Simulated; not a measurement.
# C₁₀H₁₂O₂Zr: a spread of methods and bases, part 2 of 2

Gaussian basis; the settings change from run to run. The steps go on from the part before.

## (6) BHLYP/def2-TZVPD

This run has multiplicity 3, relativity set to none.

in.yaml

```yaml
crystal:
  periodic: [false, false, false]
  atoms:
    - {symbol: O, position_ang: [-0.728495, -0.201329, -2.232504]}
    - {symbol: Zr, position_ang: [0.040810, -0.341067, -0.400688]}
    - {symbol: O, position_ang: [1.002072, -2.084691, -0.452096]}
    - {symbol: C, position_ang: [-1.990009, -1.670748, 0.398511]}
    - {symbol: C, position_ang: [-2.494378, -0.433260, -0.039159]}
    - {symbol: C, position_ang: [-1.991367, 0.569560, 0.808954]}
    - {symbol: C, position_ang: [-1.193848, -0.057200, 1.799241]}
    - {symbol: C, position_ang: [-1.194158, -1.438837, 1.544334]}
    - {symbol: C, position_ang: [2.512490, 0.282157, -0.139151]}
    - {symbol: C, position_ang: [2.085904, 0.865543, -1.345366]}
    - {symbol: C, position_ang: [1.141972, 1.872023, -1.035364]}
    - {symbol: C, position_ang: [0.974368, 1.894068, 0.359346]}
    - {symbol: C, position_ang: [1.816222, 0.898574, 0.915946]}
    - {symbol: H, position_ang: [-0.220152, 0.052209, -3.002373]}
    - {symbol: H, position_ang: [0.564884, -2.932694, -0.380902]}
    - {symbol: H, position_ang: [-2.175541, -2.627644, -0.067310]}
    - {symbol: H, position_ang: [-3.089541, -0.272562, -0.924138]}
    - {symbol: H, position_ang: [-2.191065, 1.627883, 0.727224]}
    - {symbol: H, position_ang: [-0.679343, 0.438716, 2.608567]}
    - {symbol: H, position_ang: [-0.655557, -2.185860, 2.108361]}
    - {symbol: H, position_ang: [3.188371, -0.553313, -0.047324]}
    - {symbol: H, position_ang: [2.419086, 0.585147, -2.334043]}
    - {symbol: H, position_ang: [0.617827, 2.494798, -1.745084]}
    - {symbol: H, position_ang: [0.321500, 2.554763, 0.909712]}
    - {symbol: H, position_ang: [1.917950, 0.663764, 1.965316]}
basis:
  gaussian: {orbitals: def2-TZVPD}
magnetization: {spin_polarized: true, initial_magnetization: 2}
hamiltonian: {xc: {name: BHLYP}, pseudopotentials: {relativity: none}}
```

Run with:

```sh
dft run in.yaml --threads 11 --pin off --events-out ev --progress --plain --max-ram 110592MiB --backend cuda --devices 0, --max-vram 75GiB
```

Standard output:

```text
Functional definition: BHLYP
  name "BHLYP"
  cite "Becke, J. Chem. Phys. 98, 1372 (1993) doi:10.1063/1.464304"
  cite "Becke, Phys. Rev. A 38, 3098 (1988) doi:10.1103/PhysRevA.38.3098"
  cite "Lee, Yang & Parr, Phys. Rev. B 37, 785 (1988) doi:10.1103/PhysRevB.37.785"
  parameter a = 0.5
  exchange = (1 - a)*b88_x + a*exact_x
  correlation = lyp_c
3750 factors; their error is unknown
mean field evaluation 1: about -15911.3089 eV, gradient 7.4e1 eV
mean field evaluation 2: about -15895.7927 eV, gradient 9.6e1 eV
mean field evaluation 4: about -15933.5963 eV, gradient 7.4e0 eV
mean field evaluation 8: about -15933.9017 eV, gradient 5.1e-1 eV
mean field evaluation 16: about -15933.9988 eV, gradient 3.1e-2 eV
mean field evaluation 32: about -15933.9992 eV, gradient 1.2e-3 eV
mean field evaluation 64: about -15934.0278 eV, gradient 1.2e0 eV
mean field evaluation 96: about -15934.0048 eV, gradient 2.2e0 eV
mean field -15934.06122129 eV, -585.5659493877 hartree, gradient 2.6e-6 eV, S^2 2.034399; 12 other end points of the search recorded, 0 dependent functions left out
reference -15934.06152006 eV, -585.5659603673 hartree; 51, 49 occupied and 547, 549 virtual orbitals, 3750 factors
Total energy: -15934.06152006 eV, -585.5659603673 hartree
```

It took 26 s on 1 × H100 with 11 threads of AMD EPYC 7R13, shared host; peak host memory 1.5 GiB.

⟨S²⟩ 2.034.

## (7) B3LYP/def2-TZVPD

Options: charge -1, multiplicity 2, restricted open-shell orbitals, D4 dispersion, the search for lower states set to full.

Changes to in.yaml since step 6:

```diff
@@ -30,3 +30,5 @@
   gaussian: {orbitals: def2-TZVPD}
-magnetization: {spin_polarized: true, initial_magnetization: 2}
-hamiltonian: {xc: {name: BHLYP}, pseudopotentials: {relativity: none}}
+total_charge: -1
+magnetization: {spin_polarized: false, initial_magnetization: 1}
+hamiltonian: {xc: {name: B3LYP}, dispersion: d4}
+scf: {lower_state_search: full}
```

Same command.

Standard output:

```text
Functional definition: B3LYP
  name "B3LYP"
  cite "Stephens, Devlin, Chabalowski & Frisch, J. Phys. Chem. 98, 11623 (1994) doi:10.1021/j100096a001"
  cite "Becke, Phys. Rev. A 38, 3098 (1988) doi:10.1103/PhysRevA.38.3098"
  cite "Lee, Yang & Parr, Phys. Rev. B 37, 785 (1988) doi:10.1103/PhysRevB.37.785"
  cite "Vosko, Wilk & Nusair, Can. J. Phys. 58, 1200 (1980) doi:10.1139/p80-159"
  parameter a0 = 0.2
  parameter ax = 0.72
  parameter ac = 0.81
  exchange = (1 - a0 - ax)*slater_x + ax*b88_x + a0*exact_x
  correlation = (1 - ac)*vwn_rpa_c + ac*lyp_c
3075 factors; their error is unknown
mean field evaluation 1: about -15918.8654 eV, gradient 1.2e2 eV
mean field evaluation 2: about -15826.2895 eV, gradient 2.4e2 eV
mean field evaluation 4: about -15945.8785 eV, gradient 4.0e1 eV
mean field evaluation 8: about -15950.1645 eV, gradient 1.3e0 eV
mean field evaluation 16: about -15950.1275 eV, gradient 9.4e-1 eV
mean field evaluation 32: about -15950.1290 eV, gradient 1.6e-3 eV
mean field evaluation 64: about -15949.9807 eV, gradient 3.3e0 eV
mean field evaluation 96: about -15950.0714 eV, gradient 1.1e-1 eV
mean field evaluation 128: about -15917.6386 eV, gradient 1.0e2 eV
mean field evaluation 160: about -15942.0673 eV, gradient 1.1e1 eV
mean field evaluation 192: about -15635.5873 eV, gradient 2.9e2 eV
mean field evaluation 224: about -15950.1290 eV, gradient 6.3e-4 eV
mean field evaluation 256: about -15950.1289 eV, gradient 1.4e-1 eV
mean field evaluation 288: about -15947.7032 eV, gradient 3.0e1 eV
mean field evaluation 320: about -15950.1290 eV, gradient 6.9e-5 eV
mean field evaluation 352: about -15950.1290 eV, gradient 6.1e-3 eV
mean field evaluation 384: about -15950.1634 eV, gradient 1.0e-1 eV
mean field evaluation 416: about -15853.1641 eV, gradient 1.8e2 eV
mean field evaluation 448: about -15950.1290 eV, gradient 2.3e-4 eV
mean field evaluation 480: about -15950.1290 eV, gradient 1.1e-2 eV
mean field -15950.12899977 eV, -586.1564293557 hartree, gradient 2.4e-6 eV, S^2 0.750000; 19 other end points of the search recorded, 0 dependent functions left out
reference -15950.12933072 eV, -586.1564415178 hartree; 51, 50 occupied and 547, 548 virtual orbitals, 3075 factors
Total energy: -15951.52344600 eV, -586.2076743097 hartree
```

Run time: 39 s. Hardware: 1 × H100 with 11 threads of AMD EPYC 7R13, shared host; peak host memory 1.6 GiB.

## (8) wB97M-V/def2-mTZVP

Set apart from the defaults: high accuracy.

Changes to in.yaml since step 7:

```diff
@@ -29,6 +29,5 @@
 basis:
-  gaussian: {orbitals: def2-TZVPD}
-total_charge: -1
-magnetization: {spin_polarized: false, initial_magnetization: 1}
-hamiltonian: {xc: {name: B3LYP}, dispersion: d4}
-scf: {lower_state_search: full}
+  gaussian: {orbitals: def2-mTZVP}
+hamiltonian: {xc: {name: wB97M-V}}
+accuracy: high
+output: {forces: true}
```

The command is unchanged.

Standard output:

```text
Functional definition: wB97M-V
  name "wB97M-V"
  cite "Mardirossian & Head-Gordon, J. Chem. Phys. 144, 214110 (2016) doi:10.1063/1.4952647"
  cite "Becke, J. Chem. Phys. 107, 8554 (1997) doi:10.1063/1.475007"
  cite "Vydrov & Van Voorhis, J. Chem. Phys. 133, 244103 (2010) doi:10.1063/1.3521275"
  # Of w^i u^j: cxij and so on, Table III.
  parameter omega = 0.3/bohr
  parameter cx = 0.15
  parameter cx01 = 1.007
  parameter cx10 = 0.259
  parameter css00 = 0.443
  parameter css04 = -1.437
  parameter css10 = -4.535
  parameter css20 = -3.390
  parameter css43 = 4.278
  parameter cos00 = 1.000
  parameter cos10 = 1.358
  parameter cos20 = 2.924
  parameter cos21 = -8.812
  parameter cos60 = -1.390
  parameter cos61 = 9.142
  parameter b = 6.0
  parameter c = 0.01
  gx(w, u) = 1 - cx + cx01*u + cx10*w
  gss(w, u) = css00 + css04*u^4 + css10*w + css20*w^2 + css43*w^4*u^3
  gos(w, u) = cos00 + cos10*w + (cos20 + cos21*u)*w^2 + (cos60 + cos61*u)*w^6
  exchange = spin_sum(e_x_unif_sr(omega)*gx(b97_w, b97_u_x)) + cx*exact_x_sr(omega) + exact_x_lr(omega)
  correlation = spin_sum(e_c_pw_mod_same_spin*gss(b97_w, b97_u_same))
      + integral(e_c_pw_mod_opposite_spin*gos(b97_w_opposite, b97_u_opposite)) + vv10(b, c)
6561 factors; integrals over basis functions are off by at most 4.9e-8 eV
901 factors; integrals over basis functions are off by at most 2.4e-9 eV
mean field evaluation 1: about -15921.0865 eV, gradient 1.0e2 eV
mean field evaluation 2: about -15917.3995 eV, gradient 1.2e2 eV
mean field evaluation 4: about -15940.9842 eV, gradient 4.9e0 eV
mean field evaluation 8: about -15941.3670 eV, gradient 3.9e-1 eV
mean field evaluation 16: about -15941.3675 eV, gradient 3.1e-4 eV
mean field -15941.36746861 eV, -585.8344490244 hartree, gradient 5.7e-8 eV, S^2 0.000000; 0 other end points of the search recorded, 0 dependent functions left out
the calculation of the forces begins
reference -15941.36747959 eV, -585.8344494281 hartree; 50, 50 occupied and 257, 257 virtual orbitals, 6561 factors
Total energy: -15941.36747959 eV, -585.8344494281 hartree
Atom 0 at    -0.728495    -0.201329    -2.232504 Å, force    -0.349127    -0.064171    -0.125145 eV/Å
Atom 1 at     0.040810    -0.341067    -0.400688 Å, force    -0.023529     0.195026     0.230467 eV/Å
Atom 2 at     1.002072    -2.084691    -0.452096 Å, force     0.367597    -0.075443    -0.041743 eV/Å
Atom 3 at    -1.990009    -1.670748     0.398511 Å, force    -0.037683    -0.145868    -0.078424 eV/Å
Atom 4 at    -2.494378    -0.433260    -0.039159 Å, force    -0.143020     0.025353    -0.087928 eV/Å
Atom 5 at    -1.991367     0.569560     0.808954 Å, force    -0.062713     0.158464    -0.029652 eV/Å
Atom 6 at    -1.193848    -0.057200     1.799241 Å, force     0.047250     0.028733     0.153077 eV/Å
Atom 7 at    -1.194158    -1.438837     1.544334 Å, force     0.049451    -0.088739     0.133390 eV/Å
Atom 8 at     2.512490     0.282157    -0.139151 Å, force     0.150118    -0.075988     0.028690 eV/Å
Atom 9 at     2.085904     0.865543    -1.345366 Å, force     0.060966    -0.049006    -0.151984 eV/Å
Atom 10 at     1.141972     1.872023    -1.035364 Å, force    -0.056054     0.140206    -0.074768 eV/Å
Atom 11 at     0.974368     1.894068     0.359346 Å, force    -0.068171     0.139926     0.047263 eV/Å
Atom 12 at     1.816222     0.898574     0.915946 Å, force     0.049431    -0.048313     0.159292 eV/Å
Atom 13 at    -0.220152     0.052209    -3.002373 Å, force     0.186222     0.083233    -0.219216 eV/Å
Atom 14 at     0.564884    -2.932694    -0.380902 Å, force    -0.167848    -0.249356     0.026593 eV/Å
Atom 15 at    -2.175541    -2.627644    -0.067310 Å, force     0.000799     0.025034     0.016156 eV/Å
Atom 16 at    -3.089541    -0.272562    -0.924138 Å, force     0.024150    -0.002863     0.027114 eV/Å
Atom 17 at    -2.191065     1.627883     0.727224 Å, force    -0.003973    -0.026730     0.006541 eV/Å
Atom 18 at    -0.679343     0.438716     2.608567 Å, force    -0.015441    -0.010714    -0.013137 eV/Å
Atom 19 at    -0.655557    -2.185860     2.108361 Å, force    -0.013837     0.020756    -0.016310 eV/Å
Atom 20 at     3.188371    -0.553313    -0.047324 Å, force    -0.026920     0.025194    -0.001858 eV/Å
Atom 21 at     2.419086     0.585147    -2.334043 Å, force    -0.005298     0.011324     0.027958 eV/Å
Atom 22 at     0.617827     2.494798    -1.745084 Å, force     0.013756    -0.017625     0.019906 eV/Å
Atom 23 at     0.321500     2.554763     0.909712 Å, force     0.018418    -0.009278    -0.010513 eV/Å
Atom 24 at     1.917950     0.663764     1.965316 Å, force     0.005458     0.010847    -0.025768 eV/Å
Dipole moment:    -0.018327     0.153297     0.179808 e Å
```

Wall time 11 s (1 × H100 with 11 threads of AMD EPYC 7R13, shared host); peak host memory 2.2 GiB.

Largest force 0.378 eV/Å, dipole 1.14 D.

## (9) B3LYP5/def2-TZVPP

This run has coordinates scaled by 1.12.

in.yaml

```yaml
crystal:
  periodic: [false, false, false]
  atoms:
    - {symbol: O, position_ang: [-0.815915, -0.225488, -2.500404]}
    - {symbol: Zr, position_ang: [0.045707, -0.381995, -0.448770]}
    - {symbol: O, position_ang: [1.122321, -2.334854, -0.506348]}
    - {symbol: C, position_ang: [-2.228811, -1.871238, 0.446332]}
    - {symbol: C, position_ang: [-2.793704, -0.485251, -0.043858]}
    - {symbol: C, position_ang: [-2.230331, 0.637907, 0.906029]}
    - {symbol: C, position_ang: [-1.337110, -0.064064, 2.015150]}
    - {symbol: C, position_ang: [-1.337457, -1.611498, 1.729654]}
    - {symbol: C, position_ang: [2.813988, 0.316016, -0.155849]}
    - {symbol: C, position_ang: [2.336213, 0.969408, -1.506810]}
    - {symbol: C, position_ang: [1.279009, 2.096666, -1.159608]}
    - {symbol: C, position_ang: [1.091293, 2.121356, 0.402467]}
    - {symbol: C, position_ang: [2.034169, 1.006403, 1.025859]}
    - {symbol: H, position_ang: [-0.246570, 0.058474, -3.362658]}
    - {symbol: H, position_ang: [0.632670, -3.284618, -0.426610]}
    - {symbol: H, position_ang: [-2.436606, -2.942961, -0.075387]}
    - {symbol: H, position_ang: [-3.460286, -0.305269, -1.035035]}
    - {symbol: H, position_ang: [-2.453993, 1.823229, 0.814490]}
    - {symbol: H, position_ang: [-0.760864, 0.491362, 2.921595]}
    - {symbol: H, position_ang: [-0.734224, -2.448163, 2.361365]}
    - {symbol: H, position_ang: [3.570975, -0.619710, -0.053003]}
    - {symbol: H, position_ang: [2.709376, 0.655365, -2.614128]}
    - {symbol: H, position_ang: [0.691966, 2.794173, -1.954494]}
    - {symbol: H, position_ang: [0.360079, 2.861334, 1.018877]}
    - {symbol: H, position_ang: [2.148104, 0.743416, 2.201154]}
basis:
  gaussian: {orbitals: def2-TZVPP}
hamiltonian: {xc: {name: B3LYP5}}
output: {forces: true}
```

Launched as before.

Standard output:

```text
Functional definition: B3LYP5
  name "B3LYP5"
  cite "Stephens, Devlin, Chabalowski & Frisch, J. Phys. Chem. 98, 11623 (1994) doi:10.1021/j100096a001"
  cite "Becke, Phys. Rev. A 38, 3098 (1988) doi:10.1103/PhysRevA.38.3098"
  cite "Lee, Yang & Parr, Phys. Rev. B 37, 785 (1988) doi:10.1103/PhysRevB.37.785"
  cite "Vosko, Wilk & Nusair, Can. J. Phys. 58, 1200 (1980) doi:10.1139/p80-159"
  parameter a0 = 0.2
  parameter ax = 0.72
  parameter ac = 0.81
  exchange = (1 - a0 - ax)*slater_x + ax*b88_x + a0*exact_x
  correlation = (1 - ac)*vwn5_c + ac*lyp_c
3156 factors; their error is unknown
mean field evaluation 1: about -15901.6743 eV, gradient 1.2e2 eV
mean field evaluation 2: about -15547.6408 eV, gradient 3.8e2 eV
mean field evaluation 4: about -15926.7614 eV, gradient 4.6e1 eV
mean field evaluation 8: about -15931.8289 eV, gradient 5.1e-1 eV
mean field evaluation 16: about -15931.8238 eV, gradient 3.2e-3 eV
mean field -15931.82380961 eV, -585.4837260251 hartree, gradient 8.6e-5 eV, S^2 0.000000; 0 other end points of the search recorded, 0 dependent functions left out
the calculation of the forces begins
reference -15931.82425039 eV, -585.4837422235 hartree; 50, 50 occupied and 546, 546 virtual orbitals, 3156 factors
Total energy: -15931.82425039 eV, -585.4837422235 hartree
Atom 0 at    -0.815915    -0.225488    -2.500404 Å, force     2.916549     0.820717    -0.528776 eV/Å
Atom 1 at     0.045707    -0.381995    -0.448770 Å, force     0.145312    -1.213145    -1.423010 eV/Å
Atom 2 at     1.122321    -2.334854    -0.506348 Å, force    -2.900818    -0.944770     0.379125 eV/Å
Atom 3 at    -2.228811    -1.871238     0.446332 Å, force     0.762737     2.376363     0.731556 eV/Å
Atom 4 at    -2.793704    -0.485251    -0.043858 Å, force     2.070640    -0.326042     1.637501 eV/Å
Atom 5 at    -2.230331     0.637907     0.906029 Å, force     0.767990    -2.435611    -0.200990 eV/Å
Atom 6 at    -1.337110    -0.064064     2.015150 Å, force    -0.784983    -1.253574    -2.116098 eV/Å
Atom 7 at    -1.337457    -1.611498     1.729654 Å, force    -0.801891     1.911692    -1.586141 eV/Å
Atom 8 at     2.813988     0.316016    -0.155849 Å, force    -2.205116     1.453989    -0.310879 eV/Å
Atom 9 at     2.336213     0.969408    -1.506810 Å, force    -1.076045     0.249372     2.353940 eV/Å
Atom 10 at     1.279009     2.096666    -1.159608 Å, force     0.787830    -1.792312     1.725384 eV/Å
Atom 11 at     1.091293     2.121356     0.402467 Å, force     1.147593    -1.791918    -1.462191 eV/Å
Atom 12 at     2.034169     1.006403     1.025859 Å, force    -0.493068     0.129024    -2.509914 eV/Å
Atom 13 at    -0.246570     0.058474    -3.362658 Å, force    -1.929542    -1.061286     3.420164 eV/Å
Atom 14 at     0.632670    -3.284618    -0.426610 Å, force     1.610299     3.722982    -0.291140 eV/Å
Atom 15 at    -2.436606    -2.942961    -0.075387 Å, force     0.584310     2.973231     1.446898 eV/Å
Atom 16 at    -3.460286    -0.305269    -1.035035 Å, force     1.883563    -0.495908     2.729123 eV/Å
Atom 17 at    -2.453993     1.823229     0.814490 Å, force     0.610022    -3.284227     0.260576 eV/Å
Atom 18 at    -0.760864     0.491362     2.921595 Å, force    -1.595262    -1.540571    -2.510427 eV/Å
Atom 19 at    -0.734224    -2.448163     2.361365 Å, force    -1.659148     2.320233    -1.763875 eV/Å
Atom 20 at     3.570975    -0.619710    -0.053003 Å, force    -2.131906     2.571943    -0.289401 eV/Å
Atom 21 at     2.709376     0.655365    -2.614128 Å, force    -1.042922     0.869692     3.071483 eV/Å
Atom 22 at     0.691966     2.794173    -1.954494 Å, force     1.615953    -1.947126     2.201184 eV/Å
Atom 23 at     0.360079     2.861334     1.018877 Å, force     2.025001    -2.048923    -1.709373 eV/Å
Atom 24 at     2.148104     0.743416     2.201154 Å, force    -0.307099     0.736175    -3.254717 eV/Å
Dipole moment:    -0.028780     0.240622     0.282355 e Å
```

It took 2.7 s on 1 × H100 with 11 threads of AMD EPYC 7R13, shared host; peak host memory 1.4 GiB.

Largest force 4.068 eV/Å, dipole 1.79 D.

## (10) The runs in one table

```csv
level,charge,multiplicity,geometry,functions,energy (eV),time
B3LYP5/def2-SVPD,0,1,"relaxed, point charge",376,-15925.313,2.5 s
B3LYP5/def2-mTZVPP,0,1,shaken,331,-15908.460,2.1 s
PBEsol/def2-mTZVPP,0,1,"shaken, point charge",331,-15847.927,2 s
wB97X-V/def2-mTZVP,0,1,relaxed,307,-15943.923,2.4 s
BHLYP/def2-TZVPD,0,3,relaxed,598,-15934.062,26 s
B3LYP/def2-TZVPD,-1,2,relaxed,598,-15951.523,39 s
wB97M-V/def2-mTZVP,0,1,relaxed,307,-15941.367,11 s
B3LYP5/def2-TZVPP,0,1,scaled,596,-15931.824,2.7 s
```

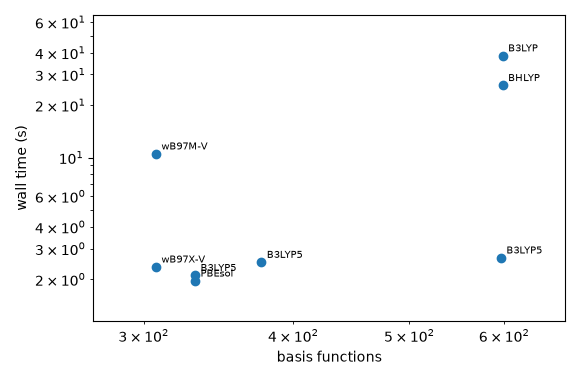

Wall time against the number of basis functions (shared host).

## (11) What came out

This closing draws on all 2 parts.

```
                                         quantity                    value
                                             runs                        8
                                         quickest  PBEsol/def2-mTZVPP, 2 s
                                          slowest   B3LYP/def2-TZVPD, 39 s
spread of total energies, same state and geometry                   2.6 eV
```

What this shows: Run time spans a factor of 20, from PBEsol/def2-mTZVPP to B3LYP/def2-TZVPD. The jobs differ in tasks and options as well as level. Total energies at one charge and spin differ by 3 eV between levels, so only differences within one level mean anything. At the PBE0-D4/def2-TZVP geometry and in the same state, runs without warnings or point charges leave forces up to 0.38 eV/Å (wB97M-V/def2-mTZVP), against 70.1 eV/Å where the atoms were moved.
